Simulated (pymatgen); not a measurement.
# InAs seen with X-rays and with neutrons

InAs in the orthorhombic space group Cmcm; a = 5.727 Å, b = 5.973 Å and c = 16.950 Å (computed by DFT). The two patterns below are simulations from the same structure, for Cr Kα radiation (2.2910 Å) and neutrons of 2.52 Å (without magnetic scattering). The axis d doesn’t depend on the wavelength, so lines of the same planes stand at the same place.

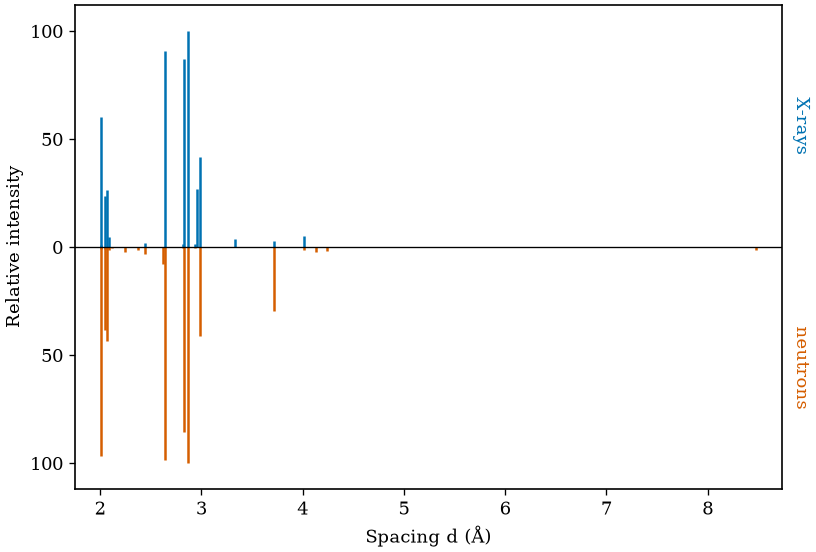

(200), at d = 2.863 Å, is the strongest line with both in the range shown. (206) goes from 60 % with X-rays to 97 % with neutrons. X-rays scatter from electrons, so In with 49 of them outweighs As with 33, and the atoms' scattering falls off towards small d. Neutrons scatter from nuclei, without such a fall-off, and with scattering lengths that have nothing to do with the number of electrons: 4.1 fm for In and 6.6 fm for As. The X-ray pattern was computed with a B factor of 0.3 Å², the neutron pattern with a B factor of 0.5 Å². Both patterns are scaled to their strongest line in the range shown; lines under about 1 % are missing. This is not the usual form of InAs, which has the space group F4̄3m.

What the underlying runs cost (pymatgen, InAs), all on 1 thread of Arm Neoverse V2, shared host:

| run | wall time |
| --- | --- |
| X-ray powder pattern | 1.3 s |
| neutron powder pattern | 1.4 s |
